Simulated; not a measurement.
## Single-point calculation, with input and output: CH3AlF2

The run: single-point calculation of CH3AlF2. Method and program: RKS wB97X-V/def2-TZVPP.

The geometry comes from this level: PBE0-D4/def2-TZVP.

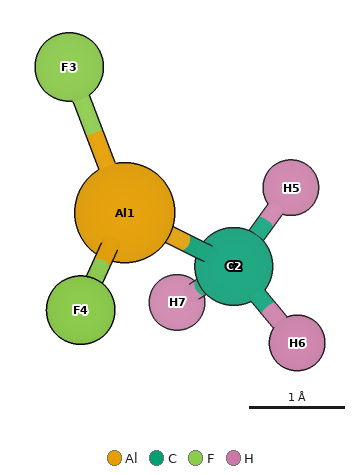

Fig. 1: The structure as given in the input (ball-and-stick view, seen at a tilt; atoms are numbered from 1 in the order of the input). Sticks mark near contacts. Bond lengths as drawn: Al–C 1.93 Å, Al–F 1.64 Å and C–H 1.09 Å.

Summary:

- outcome: converged
- total energy: −13121.0489 eV
- SCF solution under orbital rotations: stable
- hardware: 8 threads of Intel Xeon, 31 GiB of memory available, shared host
- wall time: 0.95 s (CPU time 6 s)
- peak memory: 0.5 GiB

Input:
```yaml
crystal:
  periodic: [false, false, false]
  atoms:
    - {symbol: Al, position_ang: [-0.350813, -0.822971, -0.468508]}
    - {symbol: C, position_ang: [1.158685, -1.057921, 0.704337]}
    - {symbol: F, position_ang: [-0.166087, -0.485312, -2.066763]}
    - {symbol: F, position_ang: [-1.898843, -0.962084, 0.067030]}
    - {symbol: H, position_ang: [2.014708, -0.465350, 0.375017]}
    - {symbol: H, position_ang: [0.911806, -0.782156, 1.731609]}
    - {symbol: H, position_ang: [1.472079, -2.106286, 0.713908]}
basis:
  gaussian: {orbitals: def2-TZVPP}
hamiltonian: {xc: {name: wB97X-V}}
```

Run as:
```bash
dft run in.yaml --threads 8 --pin off --events-out ev --progress --plain --max-ram 19148MiB
```

Output:
```
Functional definition: wB97X-V
  name "wB97X-V"
  cite "Mardirossian & Head-Gordon, Phys. Chem. Chem. Phys. 16, 9904 (2014) doi:10.1039/C3CP54374A"
  cite "Becke, J. Chem. Phys. 107, 8554 (1997) doi:10.1063/1.475007"
  cite "Vydrov & Van Voorhis, J. Chem. Phys. 133, 244103 (2010) doi:10.1063/1.3521275"
  parameter omega = 0.3/bohr
  parameter cx = 0.167
  parameter cx1 = 0.603
  parameter cx2 = 1.194
  parameter css0 = 0.556
  parameter css1 = -0.257
  parameter cos0 = 1.219
  parameter cos1 = -1.850
  parameter b = 6.0
  parameter c = 0.01
  exchange = spin_sum(e_x_unif_sr(omega)*poly(b97_u_x, 1 - cx, cx1, cx2)) + cx*exact_x_sr(omega) + exact_x_lr(omega)
  correlation = spin_sum(e_c_pw_same_spin*poly(b97_u_same, css0, css1))
      + integral(e_c_pw_opposite_spin*poly(b97_u_opposite, cos0, cos1)) + vv10(b, c)
957 factors; their error is unknown
219 factors; integrals over basis functions are off by at most 1.1e-5 eV
mean field evaluation 1: about -13115.6315 eV, gradient 5.7e1 eV
mean field evaluation 2: about -13116.0679 eV, gradient 6.1e1 eV
mean field evaluation 4: about -13121.0248 eV, gradient 1.5e0 eV
mean field evaluation 8: about -13121.0355 eV, gradient 5.5e-2 eV
mean field evaluation 16: about -13121.0489 eV, gradient 5.7e-5 eV
mean field -13121.04885292 eV, -482.1896515785 hartree, gradient 5.7e-5 eV, S^2 0.000000; 0 other end points of the search recorded, 0 dependent functions left out
reference -13121.04885092 eV, -482.1896515048 hartree; 20, 20 occupied and 157, 157 virtual orbitals, 957 factors
Total energy: -13121.04885092 eV, -482.1896515048 hartree
```
